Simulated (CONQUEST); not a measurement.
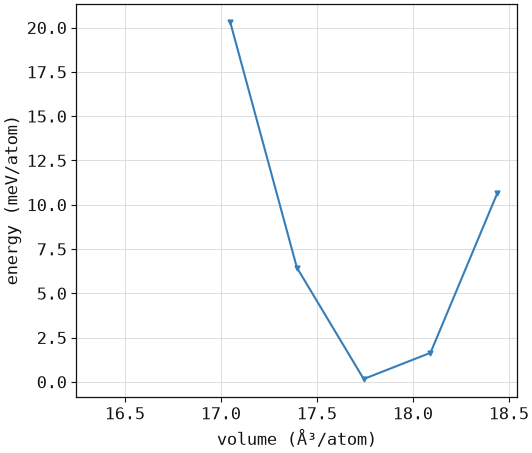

The figure shows the energy against volume for TaAs, space group I4_1md (No. 109).

Cell as given: a = 3.444 Å, b = 3.444 Å, c = 11.736 Å, α = 90.00°, β = 90.00°, γ = 90.00°; 8 atoms.

How it was computed, with CONQUEST 1.3: DFT in numerical atomic orbitals with pseudopotentials, no spin polarisation; energies at scaled volumes of the given cell, shape and fractions fixed, counted from the fit's minimum, third-order Birch-Murnaghan fit. Level: PBE.

k mesh 8×8×3; occupations Fermi–Dirac; smearing width 0.05 eV; potentials PseudoDojo NC PBE; program settings basis DZP, grid points 36,36,120.

The points at volume 16.35 Å³/atom and 16.70 Å³/atom are left out of the plot. What values does the calculation give there?

| volume (Å³/atom) | energy (meV/atom) |
| --- | --- |
| 16.35 | 78.44 |
| 16.70 | 43.60 |

Limits of the calculation: shape and atomic fractions are frozen while scaling, which makes layered, chain and framework solids too stiff.

Time and hardware: the PBE equation of state behind this took 19 min on one thread of Intel Xeon Platinum 8488C (Sapphire Rapids). The host was shared with other jobs, which can slow a run.
